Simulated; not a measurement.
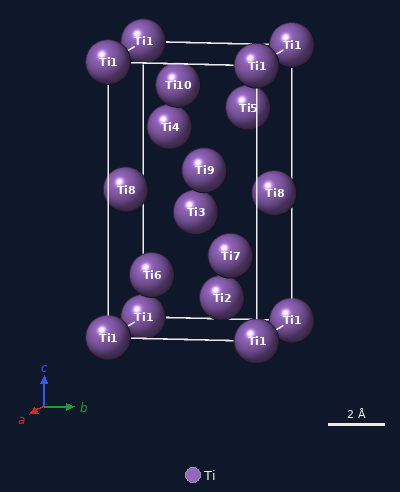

Figure 1. The structure as given in the input (spheres-only view of the cell of the calculation, seen slightly off an axis; atoms are numbered from 1 in the order of the input). An atom can appear more than once, as a periodic image.

# Run report: Ti, single-point calculation

- system: Ti (Im-3m, 10 atoms in the cell)
- method: DFT PBE, scalar-relativistic, plane waves, PAW, no spin polarisation

The structure derives from an entry of the Crystallography Open Database. It belongs to a series of runs on one base structure; here: bulk in the cell of the (3 1 0) plane. Figures and captions count atoms from 1; the log counts them from 0 in places.

## Input
```yaml
crystal:
  lattice:
    - [3.255505526, 0.0, 0.0]
    - [-1.627752763, 5.1474061987, 0.0]
    - [0.0, 0.0, 10.2948123974]
  atoms:
    - { symbol: Ti, position: [0.0, 0.0, 0.0] }
    - { symbol: Ti, position: [0.3, 0.6, 0.1] }
    - { symbol: Ti, position: [0.2, 0.4, 0.4] }
    - { symbol: Ti, position: [0.1, 0.2, 0.7] }
    - { symbol: Ti, position: [0.4, 0.8, 0.8] }
    - { symbol: Ti, position: [0.6, 0.2, 0.2] }
    - { symbol: Ti, position: [0.9, 0.8, 0.3] }
    - { symbol: Ti, position: [0.5, 0.0, 0.5] }
    - { symbol: Ti, position: [0.8, 0.6, 0.6] }
    - { symbol: Ti, position: [0.7, 0.4, 0.9] }
basis:
  ecutwfc: 420
kpoints:
  mp_grid: { grid: [12, 12, 4] }
hamiltonian:
  xc: pbe
scf:
  occupations: { method: gaussian, width: 0.1 }
output:
  forces: true
  stress: true
  eigenvalues: true
```

Launched with:
```bash
dft run input.yaml --threads 4 --pin off --max-ram 11264MiB --backend cpu --events-out ev --progress --plain --runs-dir out
```

## What the program printed
```
Engine: dft, x86_64-unknown-linux-gnu
Pseudopotentials: kind: paw
Pseudopotential: Ti, paw, valence charge 12, recommended cutoff 420 eV (normal), Ti.paw
Functional definition: PBE
  parameter kappa = 0.804
  parameter beta = 0.06672455060314922
  exchange = pbe_x(kappa = kappa, mu = beta*pi^2/3)
  correlation = pbe_c(beta = beta)
Crystal: 10 atoms, lattice volume = 172.514 Å³
Basis set: ecut = 420 eV, 3335 PW (Γ), exchange–correlation on 48×80×144 points (8 copies of the dense FFT grid, shifted against one another)
Bands: 72, of which v1, the nominal top of the filled ones, is band 60 counted from 1 (59 counted from 0)
Symmetry: 40 space group operations
Space group: Im-3m (ITA 229), of the structure as read, at distance tolerance 5.6e-5 Å
k-points: 164 of 576
Non-local potential: Ti, projectors of the file, l = 0: 3, l = 1: 2, l = 2: 3, l = 3: 1
PAW form: soft (Blöchl's): semilocal exchange-correlation on the pseudo side does not see the compensation charge
PAW one-centre angular grid: Ti, 590 points (default); XC on 64 Gauss nodes
Initial density: superposition of atomic densities (neutral atoms: chi_scale 0, normalization atom), corrected by the library's trained network
Initial wavefunctions: pseudopotential atomic-orbital guess
Functional: x = pbe(κ = 0.804, μ = 0.2195149727645171), c = pbe(β = 0.06672455060314922)
SCF iter   1: F=—  HF=-24995.614871 eV  |F-HF|=—  |Δ(HF+E_count)|=         —  Δρ=2.37e-3  dr2=8.99e-3  ethr=1.77e-3  ⟨swp⟩=6.6  Hψ=46234  notcnv=0
preconditioner: auto → Kerker (q_TF=auto, 2.568 Å⁻¹)  [metal: Δε(μ)=0.002 eV  Ē_g=2.182 eV  σ=0.100 eV  W_gap=0.01  n_scr=48 (ndim 8)  ℏωp=17.9 eV  f_vac=0.000  D(μ)=22.15/eV (n_scr^D=334)]
SCF iter   2: F=—  HF=-24995.614407 eV  |F-HF|=—  |Δ(HF+E_count)|=   4.64e-4  Δρ=1.04e-3  dr2=1.11e-3  ethr=7.49e-6  ⟨swp⟩=2.0  Hψ=16280  notcnv=0
SCF iter   3: F=—  HF=-24995.614711 eV  |F-HF|=—  |Δ(HF+E_count)|=   3.04e-4  Δρ=3.69e-4  dr2=1.90e-4  ethr=9.27e-7  ⟨swp⟩=1.7  Hψ=12435  notcnv=0
SCF iter   4: F=—  HF=-24995.614713 eV  |F-HF|=—  |Δ(HF+E_count)|=   2.02e-6  Δρ=5.77e-5  dr2=3.76e-6  ethr=1.59e-7  ⟨swp⟩=2.0  Hψ=14459  notcnv=0
SCF iter   5: F=—  HF=-24995.614681 eV  |F-HF|=—  |Δ(HF+E_count)|=   3.18e-5  Δρ=9.14e-6  dr2=8.95e-8  ethr=3.14e-9  ⟨swp⟩=2.0  Hψ=14907  notcnv=0
SCF iter   6: F=-24995.614681 eV  HF=-24995.614681 eV  |F-HF|=2.42e-9  |Δ(HF+E_count)|=   2.28e-7  Δρ=2.04e-6  dr2=5.39e-9  ethr=7.46e-11  ⟨swp⟩=6.4  Hψ=38483  notcnv=0
the search or the solves at the SCF's close seem to have found levels that the self-consistency loop had missed (the run counts 1). By its estimate they hold under 1e-12 electrons; where the run keeps them, the occupations were computed again with them
SCF 1 converged in 6 iterations: F = -24995.614681 eV  dr2 = 5.39e-9
  greatest PAW one-centre occupation: 0.999 electrons in one spin orbital (limit 2), on the Ti atom at site 9 (counted from 0), in its partial waves of l = 0
SCF converged after 6 iterations
Free energy (F): -24995.614681 eV
Harris-Foulkes:  -24995.614681 eV  (|F-HF|=2.42e-9)
Internal energy: -24995.504252 eV  (E = F + TS)
E sigma→0 (E₀):  -24995.559467 eV
Entropy (-TS):   -0.110429 eV (-11.043 meV/atom)
Fermi energy:    13.232829 eV
--- Per-component energies (eV) ---
  E_band       = -1553.230495
  E_kinetic    = 2728.242142
  E_local      = -8097.059026  (includes V_loc(G=0)·N_el)
  E_nonlocal   = 84.216191
  E_hartree    = 3331.623253
  E_xc         = -974.707444
  E_vxc        = -1219.466698  (∫ρ·V_xc dr)
  E_paw        = -10478.025010  (= ΣΔE_a)
  E_vpaw       = -1712.418223  (= ΣTr[D̂ρ^β])
  E_aug_tail   = 0.001196  (compensation charges beyond the density's cutoff)
  E_ewald      = -11589.795554
  E_smearing   = -0.110429  (= −TS)
  E_closure    = 0.000000  (closes the sum)
  Σ components = -24995.614681   (vs F -24995.614681, Δ=0.00e0)
--- Forces (eV/Å), atoms counted from 1 ---
  atom   1  Ti     0.00000000     0.00000000    -0.00000000
  atom   2  Ti     0.00000000     0.00000000     0.00000000
  atom   3  Ti     0.00000000     0.00000000    -0.00000000
  atom   4  Ti     0.00000000     0.00000000     0.00000000
  atom   5  Ti    -0.00000000    -0.00000000    -0.00000000
  atom   6  Ti     0.00000000     0.00000000     0.00000000
  atom   7  Ti     0.00000000    -0.00000000    -0.00000000
  atom   8  Ti    -0.00000000    -0.00000000     0.00000000
  atom   9  Ti     0.00000000     0.00000000     0.00000000
  atom  10  Ti     0.00000000    -0.00000000     0.00000000
  max |Σ_I F_I| component: 2.05e-25 eV/Å
--- Stress (GPa, compression-positive) ---
        0.019718       0.000000       0.000000
       -0.000000      -0.107540      -0.018972
       -0.000000      -0.018972      -0.060170
  P = ⅓ Tr σ = -0.0493 GPa (-0.493 kbar)
--- Band table (eV; the first three rows and the last of 164) ---
  k-point 0: bands = ["-43.2408", "-43.1824", "-43.1824", "-43.1044", "-43.0835", "-43.0835", "-43.0835", "-43.0835", "-43.0528", "-43.0528", "-19.7943", "-19.6674", "-19.6674", "-19.6674", "-19.6674", "-19.6111", "-19.6111", "-19.4682", "-19.4682", "-19.4253", "-19.4253", "-19.3901", "-19.3901", "-19.3901", "-19.3901", "-19.3506", "-19.3506", "-19.3218", "-19.2782", "-19.2782", "-19.2781", "-19.2781", "-19.2031", "-19.2031", "-19.1583", "-19.1583", "-19.1089", "-19.1046", "-19.1043", "-19.1041", "7.2895", "8.8655", "8.8655", "10.7689", "11.3991", "11.3991", "11.3991", "11.3991", "11.5792", "11.5792", "11.9828", "11.9828", "12.6583", "12.6583", "12.6584", "12.6584", "12.8311", "13.9119", "13.9119", "13.9670", "13.9670", "13.9881", "13.9881", "13.9882", "13.9882", "14.2309", "14.2310", "14.2313", "14.3829", "15.0792", "15.0792", "15.0998"]
  k-point 1: bands = ["-43.2366", "-43.2060", "-43.1561", "-43.1046", "-43.1029", "-43.0920", "-43.0741", "-43.0674", "-43.0575", "-43.0524", "-19.7851", "-19.7177", "-19.6910", "-19.6584", "-19.6166", "-19.6138", "-19.5626", "-19.4658", "-19.4596", "-19.4548", "-19.4501", "-19.4258", "-19.4174", "-19.3857", "-19.3636", "-19.3544", "-19.3467", "-19.3269", "-19.3120", "-19.2550", "-19.2496", "-19.2456", "-19.2095", "-19.1849", "-19.1626", "-19.1358", "-19.1227", "-19.1208", "-19.1114", "-19.1079", "7.3973", "8.2159", "9.6015", "10.8277", "10.9666", "11.2098", "11.4716", "11.4896", "11.6121", "11.6635", "12.0149", "12.0813", "12.4034", "12.4091", "12.9082", "12.9709", "13.0651", "13.5031", "13.7000", "13.8369", "13.8628", "14.0168", "14.1101", "14.1190", "14.1914", "14.2019", "14.2196", "14.2890", "14.5508", "14.7386", "14.7877", "14.9437"]
  k-point 2: bands = ["-43.2247", "-43.2247", "-43.1295", "-43.1295", "-43.0987", "-43.0987", "-43.0650", "-43.0650", "-43.0570", "-43.0570", "-19.7585", "-19.7585", "-19.6871", "-19.6871", "-19.5671", "-19.5671", "-19.5419", "-19.5419", "-19.4515", "-19.4515", "-19.4417", "-19.4417", "-19.4261", "-19.4261", "-19.3476", "-19.3476", "-19.3415", "-19.3415", "-19.2987", "-19.2987", "-19.2143", "-19.2143", "-19.1754", "-19.1754", "-19.1554", "-19.1554", "-19.1313", "-19.1313", "-19.1186", "-19.1186", "7.7135", "7.7135", "10.3372", "10.3372", "10.9902", "10.9902", "11.4653", "11.4653", "11.6740", "11.6740", "12.1908", "12.1908", "12.2310", "12.2310", "13.1360", "13.1360", "13.3379", "13.3379", "13.5905", "13.5905", "13.8151", "13.8151", "14.1231", "14.1231", "14.1824", "14.1824", "14.4608", "14.4608", "14.4643", "14.4643", "14.9847", "14.9847"]
  k-point 163: bands = ["-43.1128", "-43.1128", "-43.1064", "-43.1064", "-43.1045", "-43.1045", "-43.1025", "-43.1025", "-43.0964", "-43.0964", "-19.7518", "-19.7518", "-19.7446", "-19.7446", "-19.6668", "-19.6668", "-19.6059", "-19.6059", "-19.5821", "-19.5821", "-19.4226", "-19.4226", "-19.3898", "-19.3898", "-19.3483", "-19.3483", "-19.3367", "-19.3367", "-19.3277", "-19.3277", "-19.2832", "-19.2832", "-19.2398", "-19.2398", "-19.1754", "-19.1754", "-19.1460", "-19.1460", "-19.1377", "-19.1377", "10.7777", "10.7777", "10.8702", "10.8702", "11.1042", "11.1042", "11.4928", "11.4928", "12.1688", "12.1688", "12.5622", "12.5622", "12.6548", "12.6548", "12.7591", "12.7591", "12.9711", "12.9711", "13.0297", "13.0297", "13.0575", "13.0575", "13.1970", "13.1970", "13.6818", "13.6818", "13.8577", "13.8577", "13.9084", "13.9084", "14.9974", "14.9974"]
```

## Summary

```csv
quantity,value
outcome,converged
space group (tolerance 0.01 Å),Im-3m (229)
electrons treated,120
free energy,−24995.6147 eV
Fermi energy,13.233 eV
gap on the k-point mesh,none (metallic)
pressure,−0.05 GPa
largest force (length of the vector),under 0.001 eV/Å
hardware,"4 threads of AMD EPYC (Zen 5), 32 GiB of memory available, shared host"
wall time,12 s (CPU time 48 s)
peak memory,1.6 GiB
```
